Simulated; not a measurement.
# C₂H₃F₃: geometry at several levels

Wanted for C₂H₃F₃: geometry at several levels.

Computed with an electronic-structure code (the levels named in each step, unless a step's input says otherwise).

**The experiment to reproduce.**

From NIST CCCBDB Release 22 (SRD 101), experimental dipoles, for the gas of C2H3F3: dipole moment 2.32 D.

The results are compared with them further down.

**1. The starting structure**

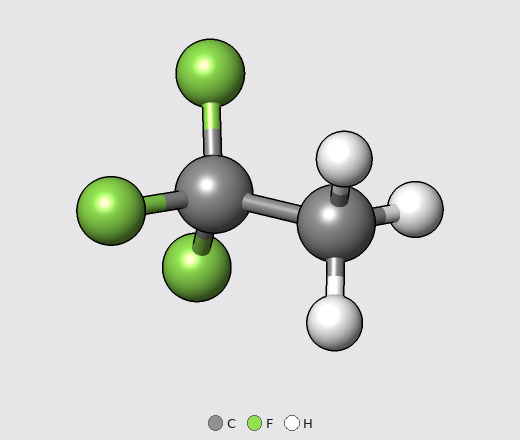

Start, viewed from a chosen angle; carbon grey, fluorine green, hydrogen white.

As a file:

```xyz
8

C     1.5430   -0.2922    0.0423
C     0.0625   -0.0113    0.0015
F    -0.5842   -0.7761   -0.8924
F    -0.1913    1.2620   -0.3327
F    -0.5373   -0.2216    1.1841
H     1.6922   -1.3428    0.3099
H     2.0022    0.3785    0.7814
H     1.9769   -0.1186   -0.9167
```

**2. A rough first relaxation, PBE-D4/def2-SVP**

The input, input.yaml:

```yaml
crystal:
  periodic: [false, false, false]
  atoms:
    - { symbol: C, position_ang: [1.54301, -0.29217, 0.04225] }
    - { symbol: C, position_ang: [0.06251, -0.01128, 0.00151] }
    - { symbol: F, position_ang: [-0.58417, -0.77614, -0.89237] }
    - { symbol: F, position_ang: [-0.1913, 1.26201, -0.33273] }
    - { symbol: F, position_ang: [-0.53731, -0.22157, 1.18413] }
    - { symbol: H, position_ang: [1.69217, -1.34284, 0.30989] }
    - { symbol: H, position_ang: [2.00223, 0.37847, 0.78136] }
    - { symbol: H, position_ang: [1.97692, -0.11859, -0.91674] }
basis:
  gaussian: { orbitals: def2-SVP }
hamiltonian:
  xc: pbe
  dispersion: d4
relax:
  f_tol: 0.03
  max_steps: 200
```

Run with:

```sh
$ dft run input.yaml --threads 2 --pin off --max-ram 5120MiB --backend cpu --events-out ev --progress --plain --runs-dir out
```

Standard output (excerpt; [...] marks lines left out):

```text
Warning: RAYON_NUM_THREADS=2 ignored (pool sized by the plan → 2); use --threads N
[...]
Functional definition: PBE
[...]
934 factors; their error is unknown
[...]
mean field -10255.78980402 eV, -376.8933236736 hartree, gradient 6.7e-5 eV, S^2 0.000000; 0 other end points of the search recorded, 0 dependent functions left out
[...]
reference -10255.78982490 eV, -376.8933244411 hartree; 21, 21 occupied and 64, 64 virtual orbitals, 934 factors
relax step   1: F+E_penalty+E_count = -10255.89666893 eV  Δ(F+E_penalty+E_count) = +0.000e0 eV  max|allowed force component| = 1.277e0 eV/Å  Δτ_max = 0.0000 Å  (24 SCF iters, accepted)
[...]
relax step   3: F+E_penalty+E_count = -10255.95281214 eV  Δ(F+E_penalty+E_count) = -4.943e-3 eV  max|allowed force component| = 6.031e-2 eV/Å  Δτ_max = 0.0089 Å  (30 SCF iters, accepted)
[...]
relax step   4: F+E_penalty+E_count = -10255.95286021 eV  Δ(F+E_penalty+E_count) = -4.808e-5 eV  max|allowed force component| = 1.779e-2 eV/Å  Δτ_max = 0.0008 Å  (21 SCF iters, accepted)
934 factors; their error is unknown
mean field -10255.84625885 eV, -376.8953983504 hartree, gradient 8.6e-6 eV, S^2 0.000000; 1 other end points of the search recorded, 0 dependent functions left out
[...]
reference -10255.84627975 eV, -376.8953991184 hartree; 21, 21 occupied and 64, 64 virtual orbitals, 934 factors
Total energy: -10255.95288111 eV, -376.8993166463 hartree
Atom 0 at     1.532415    -0.292928     0.047043 Å, force    -0.015191     0.003856     0.001603 eV/Å
Atom 1 at     0.051903    -0.005757    -0.000029 Å, force     0.017792    -0.006168     0.002374 eV/Å
Atom 2 at    -0.579371    -0.790797    -0.907141 Å, force    -0.000126    -0.000832    -0.001405 eV/Å
Atom 3 at    -0.194777     1.282894    -0.340775 Å, force    -0.001386     0.001658    -0.000240 eV/Å
Atom 4 at    -0.536103    -0.225098     1.201622 Å, force    -0.001138     0.001773     0.000336 eV/Å
Atom 5 at     1.697101    -1.348950     0.329642 Å, force    -0.000765     0.000259    -0.001943 eV/Å
Atom 6 at     2.014136     0.364627     0.793876 Å, force     0.000578    -0.000395    -0.001114 eV/Å
Atom 7 at     1.978756    -0.106101    -0.946939 Å, force     0.000236    -0.000151     0.000388 eV/Å
Dipole moment:     0.418375    -0.081073     0.013234 e Å
```

Wall time 5.8 s (2 threads of Arm Neoverse V2, shared host); peak memory 0.11 GiB.

Step by step:

```
step  energy from step 1 (eV)  largest force component (eV/Å)
   1                   0.0000                          1.2765
   2                  -0.0512                          0.3201
   3                  -0.0561                          0.0603
   4                  -0.0562                          0.0178
```

Step 1 is the start.

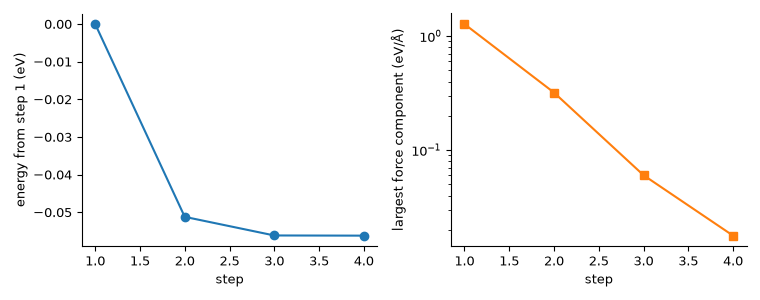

Energy and largest force along the relaxation.

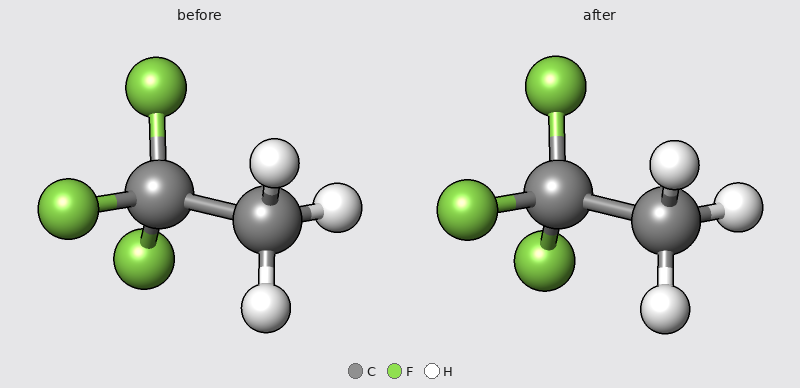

The structure before (left) and after (right) the relaxation, drawn at the same scale.

Before: Bond lengths: C1–C2 1.507 Å, C2–F3 1.342 Å, C2–F4 1.341 Å, C2–F5 1.343 Å, C1–H6 1.094 Å, C1–H7 1.099 Å, C1–H8 1.067 Å. Angles: C1–C2–F3 112.6°, C1–C2–F4 111.7°, C1–C2–F5 112.7°, F3–C2–F4 106.5°, F3–C2–F5 106.4°, F4–C2–F5 106.5°, C2–C1–H6 108.6°, C2–C1–H7 108.4°, C2–C1–H8 110.2°, H6–C1–H7 111.4°, H6–C1–H8 108.7°, H7–C1–H8 109.6°.

After: Bond lengths: C1–C2 1.509 Å, C2–F3 1.356 Å, C2–F4 1.356 Å, C2–F5 1.356 Å, C1–H6 1.106 Å, C1–H7 1.106 Å, C1–H8 1.105 Å. Angles: C1–C2–F3 111.6°, C1–C2–F4 111.6°, C1–C2–F5 111.5°, F3–C2–F4 107.3°, F3–C2–F5 107.3°, F4–C2–F5 107.3°, C2–C1–H6 109.6°, C2–C1–H7 109.6°, C2–C1–H8 109.6°, H6–C1–H7 109.3°, H6–C1–H8 109.3°, H7–C1–H8 109.3°.

**3. Relaxation, HF/STO-3G**

The input, input.yaml:

```yaml
crystal:
  periodic: [false, false, false]
  atoms:
    - { symbol: C, position_ang: [1.53241509, -0.29292831, 0.0470433] }
    - { symbol: C, position_ang: [0.05190254, -0.00575705, -2.861e-05] }
    - { symbol: F, position_ang: [-0.57937111, -0.79079695, -0.90714129] }
    - { symbol: F, position_ang: [-0.19477684, 1.28289409, -0.34077526] }
    - { symbol: F, position_ang: [-0.53610301, -0.22509808, 1.201622] }
    - { symbol: H, position_ang: [1.69710148, -1.34894991, 0.32964243] }
    - { symbol: H, position_ang: [2.01413581, 0.36462715, 0.79387624] }
    - { symbol: H, position_ang: [1.97875605, -0.10610095, -0.9469388] }
basis:
  gaussian: { orbitals: STO-3G }
hamiltonian:
  xc: hf
relax:
  f_tol: 0.002
  max_steps: 150
```

Run with:

```sh
$ dft run input.yaml --threads 2 --pin off --max-ram 5120MiB --backend cpu --events-out ev --progress --plain --runs-dir out
```

Standard output (excerpt; [...] marks lines left out):

```text
Warning: RAYON_NUM_THREADS=2 ignored (pool sized by the plan → 2); use --threads N
[...]
Functional definition: HF
[...]
436 factors; integrals over basis functions are off by at most 7.6e-6 eV
[...]
mean field -10086.92258086 eV, -370.6875676847 hartree, gradient 5.8e-6 eV, S^2 0.000000; 0 other end points of the search recorded, 0 dependent functions left out
[...]
reference -10086.92258086 eV, -370.6875676847 hartree; 21, 21 occupied and 7, 7 virtual orbitals, 436 factors
relax step   1: F+E_penalty+E_count = -10086.92258086 eV  Δ(F+E_penalty+E_count) = +0.000e0 eV  max|allowed force component| = 2.877e0 eV/Å  Δτ_max = 0.0000 Å  (25 SCF iters, accepted)
[...]
relax step   4: F+E_penalty+E_count = -10087.04336727 eV  Δ(F+E_penalty+E_count) = -2.509e-5 eV  max|allowed force component| = 3.675e-3 eV/Å  Δτ_max = 0.0008 Å  (24 SCF iters, accepted)
[...]
reference -10087.04336759 eV, -370.6920065154 hartree; 21, 21 occupied and 7, 7 virtual orbitals, 436 factors
Total energy: -10087.04336759 eV, -370.6920065154 hartree
Atom 0 at     1.561774    -0.298557     0.048123 Å, force     0.000084     0.000042     0.000022 eV/Å
Atom 1 at     0.029084    -0.001333    -0.000624 Å, force    -0.000282    -0.000008    -0.000003 eV/Å
Atom 2 at    -0.603461    -0.800830    -0.921847 Å, force     0.000120     0.000053     0.000199 eV/Å
Atom 3 at    -0.213167     1.306090    -0.346921 Å, force     0.000087    -0.000269    -0.000001 eV/Å
Atom 4 at    -0.559997    -0.225384     1.220337 Å, force     0.000154     0.000155    -0.000199 eV/Å
Atom 5 at     1.720366    -1.335798     0.324970 Å, force    -0.000074     0.000037    -0.000132 eV/Å
Atom 6 at     2.032313     0.347820     0.781917 Å, force    -0.000048    -0.000117     0.000037 eV/Å
Atom 7 at     1.997147    -0.114119    -0.928655 Å, force    -0.000041     0.000109     0.000077 eV/Å
Dipole moment:     0.317866    -0.061640     0.010110 e Å
```

It took 1.7 s on 2 threads of Arm Neoverse V2, shared host; peak memory 0.084 GiB.

Step by step:

| step | energy from step 1 (eV) | largest force component (eV/Å) |
| --- | --- | --- |
| 1 | 0.0000 | 2.8773 |
| 2 | -0.1174 | 0.4970 |
| 3 | -0.1208 | 0.0419 |
| 4 | -0.1208 | 0.0037 |
| 5 | -0.1208 | 0.0003 |

Step 1 is the start.

Before: Bond lengths: C1–C2 1.509 Å, C2–F3 1.356 Å, C2–F4 1.356 Å, C2–F5 1.356 Å, C1–H6 1.106 Å, C1–H7 1.106 Å, C1–H8 1.105 Å. Angles: C1–C2–F3 111.6°, C1–C2–F4 111.6°, C1–C2–F5 111.5°, F3–C2–F4 107.3°, F3–C2–F5 107.3°, F4–C2–F5 107.3°, C2–C1–H6 109.6°, C2–C1–H7 109.6°, C2–C1–H8 109.6°, H6–C1–H7 109.3°, H6–C1–H8 109.3°, H7–C1–H8 109.3°.

After: Bond lengths: C1–C2 1.562 Å, C2–F3 1.374 Å, C2–F4 1.374 Å, C2–F5 1.374 Å, C1–H6 1.085 Å, C1–H7 1.085 Å, C1–H8 1.085 Å. Angles: C1–C2–F3 111.2°, C1–C2–F4 111.2°, C1–C2–F5 111.2°, F3–C2–F4 107.7°, F3–C2–F5 107.7°, F4–C2–F5 107.7°, C2–C1–H6 109.5°, C2–C1–H7 109.5°, C2–C1–H8 109.5°, H6–C1–H7 109.5°, H6–C1–H8 109.5°, H7–C1–H8 109.5°.

**4. Relaxation, HF/6-31G***

input.yaml: that of step 3 with these lines changed.

```diff
@@ -12,3 +12,3 @@
 basis:
-  gaussian: { orbitals: STO-3G }
+  gaussian: { orbitals: "6-31G*" }
 hamiltonian:
```

Run with:

```sh
$ dft run input.yaml --threads 2 --pin off --max-ram 5120MiB --backend cpu --events-out ev --progress --plain --runs-dir out
```

Standard output (excerpt; [...] marks lines left out):

```text
Warning: RAYON_NUM_THREADS=2 ignored (pool sized by the plan → 2); use --threads N
[...]
[... 1 set-up line as earlier in the session ...]
[...]
836 factors; integrals over basis functions are off by at most 3.9e-4 eV
[...]
mean field -10226.47826343 eV, -375.8161444253 hartree, gradient 9.5e-6 eV, S^2 0.000000; 0 other end points of the search recorded, 0 dependent functions left out
[...]
reference -10226.47826343 eV, -375.8161444253 hartree; 21, 21 occupied and 60, 60 virtual orbitals, 836 factors
relax step   1: F+E_penalty+E_count = -10226.47826343 eV  Δ(F+E_penalty+E_count) = +0.000e0 eV  max|allowed force component| = 1.618e0 eV/Å  Δτ_max = 0.0000 Å  (31 SCF iters, accepted)
[...]
relax step   4: F+E_penalty+E_count = -10226.59311923 eV  Δ(F+E_penalty+E_count) = -1.018e-2 eV  max|allowed force component| = 1.358e-2 eV/Å  Δτ_max = 0.0096 Å  (29 SCF iters, accepted)
[...]
reference -10226.59312400 eV, -375.8203654732 hartree; 21, 21 occupied and 60, 60 virtual orbitals, 836 factors
Total energy: -10226.59312400 eV, -375.8203654732 hartree
Atom 0 at     1.528835    -0.292170     0.047072 Å, force    -0.001734     0.000424     0.000012 eV/Å
Atom 1 at     0.057477    -0.006840     0.000274 Å, force     0.000268    -0.000111     0.000078 eV/Å
Atom 2 at    -0.561077    -0.773731    -0.885552 Å, force    -0.000040    -0.000127     0.000066 eV/Å
Atom 3 at    -0.185777     1.252119    -0.333299 Å, force    -0.000006    -0.000087    -0.000081 eV/Å
Atom 4 at    -0.519171    -0.219962     1.173937 Å, force     0.000018     0.000213    -0.000077 eV/Å
Atom 5 at     1.685596    -1.326136     0.322713 Å, force     0.000499    -0.000003    -0.000211 eV/Å
Atom 6 at     1.996548     0.352294     0.778883 Å, force     0.000521    -0.000333     0.000028 eV/Å
Atom 7 at     1.961630    -0.107684    -0.926729 Å, force     0.000475     0.000024     0.000183 eV/Å
Dipole moment:     0.462140    -0.089619     0.014694 e Å
```

It took 4.2 s on 2 threads of Arm Neoverse V2, shared host; peak memory 0.14 GiB.

Step by step:

```csv
step,E - E(step 1) (eV),largest force component (eV/Å)
1,0.0000,1.6177
2,-0.1047,0.5445
3,-0.1003,1.3687
4,-0.1149,0.0136
5,-0.1149,0.0017
```

Step 1 is the start. Step 3 was tried and not accepted.

Before: Bond lengths: C1–C2 1.509 Å, C2–F3 1.356 Å, C2–F4 1.356 Å, C2–F5 1.356 Å, C1–H6 1.106 Å, C1–H7 1.106 Å, C1–H8 1.105 Å. Angles: C1–C2–F3 111.6°, C1–C2–F4 111.6°, C1–C2–F5 111.5°, F3–C2–F4 107.3°, F3–C2–F5 107.3°, F4–C2–F5 107.3°, C2–C1–H6 109.6°, C2–C1–H7 109.6°, C2–C1–H8 109.6°, H6–C1–H7 109.3°, H6–C1–H8 109.3°, H7–C1–H8 109.3°.

After: Bond lengths: C1–C2 1.499 Å, C2–F3 1.325 Å, C2–F4 1.325 Å, C2–F5 1.325 Å, C1–H6 1.081 Å, C1–H7 1.081 Å, C1–H8 1.081 Å. Angles: C1–C2–F3 111.6°, C1–C2–F4 111.6°, C1–C2–F5 111.6°, F3–C2–F4 107.2°, F3–C2–F5 107.2°, F4–C2–F5 107.2°, C2–C1–H6 109.4°, C2–C1–H7 109.4°, C2–C1–H8 109.4°, H6–C1–H7 109.5°, H6–C1–H8 109.5°, H7–C1–H8 109.5°.

**5. Relaxation, LDA/def2-SVP**

input.yaml: that of step 4 with these lines changed.

```diff
@@ -12,5 +12,5 @@
 basis:
-  gaussian: { orbitals: "6-31G*" }
+  gaussian: { orbitals: def2-SVP }
 hamiltonian:
-  xc: hf
+  xc: lda
 relax:
```

Run with:

```sh
$ dft run input.yaml --threads 2 --pin off --max-ram 5120MiB --backend cpu --events-out ev --progress --plain --runs-dir out
```

Standard output (excerpt; [...] marks lines left out):

```text
Warning: RAYON_NUM_THREADS=2 ignored (pool sized by the plan → 2); use --threads N
[...]
Functional definition: SPW92
[...]
934 factors; their error is unknown
[...]
mean field -10194.99084989 eV, -374.6590033206 hartree, gradient 6.8e-5 eV, S^2 0.000000; 0 other end points of the search recorded, 0 dependent functions left out
[...]
reference -10194.99086965 eV, -374.6590040467 hartree; 21, 21 occupied and 64, 64 virtual orbitals, 934 factors
relax step   1: F+E_penalty+E_count = -10194.99084989 eV  Δ(F+E_penalty+E_count) = +0.000e0 eV  max|allowed force component| = 8.923e-1 eV/Å  Δτ_max = 0.0000 Å  (25 SCF iters, accepted)
[...]
relax step   5: F+E_penalty+E_count = -10195.02424415 eV  Δ(F+E_penalty+E_count) = -1.793e-5 eV  max|allowed force component| = 5.352e-3 eV/Å  Δτ_max = 0.0009 Å  (20 SCF iters, accepted)
[...]
reference -10195.02426437 eV, -374.6602312800 hartree; 21, 21 occupied and 64, 64 virtual orbitals, 934 factors
Total energy: -10195.02426437 eV, -374.6602312800 hartree
Atom 0 at     1.520651    -0.290581     0.046816 Å, force    -0.000400     0.000074    -0.000015 eV/Å
Atom 1 at     0.058119    -0.006966     0.000297 Å, force     0.000078    -0.000010     0.000012 eV/Å
Atom 2 at    -0.563875    -0.782115    -0.893971 Å, force     0.000115    -0.000235    -0.000150 eV/Å
Atom 3 at    -0.184852     1.263788    -0.336741 Å, force     0.000189     0.000214    -0.000107 eV/Å
Atom 4 at    -0.521484    -0.222441     1.185657 Å, force     0.000119    -0.000059     0.000272 eV/Å
Atom 5 at     1.685000    -1.349154     0.328613 Å, force    -0.000031     0.000007    -0.000052 eV/Å
Atom 6 at     2.003074     0.367689     0.795779 Å, force    -0.000046    -0.000037     0.000019 eV/Å
Atom 7 at     1.967427    -0.102329    -0.949150 Å, force    -0.000024     0.000046     0.000022 eV/Å
Dipole moment:     0.418410    -0.081135     0.013312 e Å
```

Wall time 5.3 s (2 threads of Arm Neoverse V2, shared host); peak memory 0.11 GiB.

The steps of the relaxation:

```
step  energy from step 1 (eV)  largest force component (eV/Å)
   1                   0.0000                          0.8923
   2                  -0.0288                          0.3519
   3                  -0.0329                          0.1122
   4                  -0.0334                          0.0227
   5                  -0.0334                          0.0054
   6                  -0.0334                          0.0004
```

Step 1 is the start.

Before: Bond lengths: C1–C2 1.509 Å, C2–F3 1.356 Å, C2–F4 1.356 Å, C2–F5 1.356 Å, C1–H6 1.106 Å, C1–H7 1.106 Å, C1–H8 1.105 Å. Angles: C1–C2–F3 111.6°, C1–C2–F4 111.6°, C1–C2–F5 111.5°, F3–C2–F4 107.3°, F3–C2–F5 107.3°, F4–C2–F5 107.3°, C2–C1–H6 109.6°, C2–C1–H7 109.6°, C2–C1–H8 109.6°, H6–C1–H7 109.3°, H6–C1–H8 109.3°, H7–C1–H8 109.3°.

After: Bond lengths: C1–C2 1.491 Å, C2–F3 1.337 Å, C2–F4 1.337 Å, C2–F5 1.337 Å, C1–H6 1.108 Å, C1–H7 1.108 Å, C1–H8 1.108 Å. Angles: C1–C2–F3 111.5°, C1–C2–F4 111.5°, C1–C2–F5 111.5°, F3–C2–F4 107.3°, F3–C2–F5 107.3°, F4–C2–F5 107.3°, C2–C1–H6 109.6°, C2–C1–H7 109.6°, C2–C1–H8 109.6°, H6–C1–H7 109.3°, H6–C1–H8 109.3°, H7–C1–H8 109.3°.

**6. Relaxation, PBE-D4/def2-SVP**

input.yaml: that of step 5 with these lines changed.

```diff
@@ -14,3 +14,4 @@
 hamiltonian:
-  xc: lda
+  xc: pbe
+  dispersion: d4
 relax:
```

Run with:

```sh
$ dft run input.yaml --threads 2 --pin off --max-ram 5120MiB --backend cpu --events-out ev --progress --plain --runs-dir out
```

Standard output (excerpt; [...] marks lines left out):

```text
Warning: RAYON_NUM_THREADS=2 ignored (pool sized by the plan → 2); use --threads N
[...]
[... 1 set-up line as earlier in the session ...]
[...]
934 factors; their error is unknown
[...]
mean field -10255.84624814 eV, -376.8953979570 hartree, gradient 6.4e-5 eV, S^2 0.000000; 0 other end points of the search recorded, 0 dependent functions left out
[...]
reference -10255.84626915 eV, -376.8953987291 hartree; 21, 21 occupied and 64, 64 virtual orbitals, 934 factors
relax step   1: F+E_penalty+E_count = -10255.95284951 eV  Δ(F+E_penalty+E_count) = +0.000e0 eV  max|allowed force component| = 1.774e-2 eV/Å  Δτ_max = 0.0000 Å  (24 SCF iters, accepted)
[...]
relax step   2: F+E_penalty+E_count = -10255.95285452 eV  Δ(F+E_penalty+E_count) = -5.016e-6 eV  max|allowed force component| = 8.680e-3 eV/Å  Δτ_max = 0.0004 Å  (18 SCF iters, accepted)
[...]
reference -10255.84627164 eV, -376.8953988205 hartree; 21, 21 occupied and 64, 64 virtual orbitals, 934 factors
Total energy: -10255.95287742 eV, -376.8993165107 hartree
Atom 0 at     1.532123    -0.292812     0.047188 Å, force     0.000525     0.000074    -0.000252 eV/Å
Atom 1 at     0.052206    -0.005814     0.000103 Å, force    -0.000684     0.000072     0.000408 eV/Å
Atom 2 at    -0.578947    -0.791292    -0.906821 Å, force    -0.000157    -0.000324    -0.000135 eV/Å
Atom 3 at    -0.194755     1.282737    -0.341233 Å, force     0.000158     0.000067    -0.000215 eV/Å
Atom 4 at    -0.536099    -0.224525     1.201748 Å, force     0.000033     0.000141     0.000032 eV/Å
Atom 5 at     1.696791    -1.349079     0.328802 Å, force    -0.000009    -0.000112    -0.000049 eV/Å
Atom 6 at     2.014224     0.364207     0.794199 Å, force     0.000035    -0.000147     0.000283 eV/Å
Atom 7 at     1.978516    -0.105533    -0.946686 Å, force     0.000099     0.000230    -0.000072 eV/Å
Dipole moment:     0.418738    -0.081200     0.013304 e Å
```

Wall time 4.6 s (2 threads of Arm Neoverse V2, shared host); peak memory 0.11 GiB.

Step by step:

```csv
step,E - E(step 1) (eV),largest force component (eV/Å)
1,0.0000,0.0177
2,0.0000,0.0087
3,0.0000,0.0007
```

Step 1 is the start.

Before: Bond lengths: C1–C2 1.509 Å, C2–F3 1.356 Å, C2–F4 1.356 Å, C2–F5 1.356 Å, C1–H6 1.106 Å, C1–H7 1.106 Å, C1–H8 1.105 Å. Angles: C1–C2–F3 111.6°, C1–C2–F4 111.6°, C1–C2–F5 111.5°, F3–C2–F4 107.3°, F3–C2–F5 107.3°, F4–C2–F5 107.3°, C2–C1–H6 109.6°, C2–C1–H7 109.6°, C2–C1–H8 109.6°, H6–C1–H7 109.3°, H6–C1–H8 109.3°, H7–C1–H8 109.3°.

After: Bond lengths: C1–C2 1.508 Å, C2–F3 1.356 Å, C2–F4 1.356 Å, C2–F5 1.356 Å, C1–H6 1.105 Å, C1–H7 1.105 Å, C1–H8 1.105 Å. Angles: C1–C2–F3 111.6°, C1–C2–F4 111.6°, C1–C2–F5 111.6°, F3–C2–F4 107.3°, F3–C2–F5 107.3°, F4–C2–F5 107.3°, C2–C1–H6 109.6°, C2–C1–H7 109.6°, C2–C1–H8 109.6°, H6–C1–H7 109.3°, H6–C1–H8 109.3°, H7–C1–H8 109.3°.

(Part 1 of 2 ends here.)
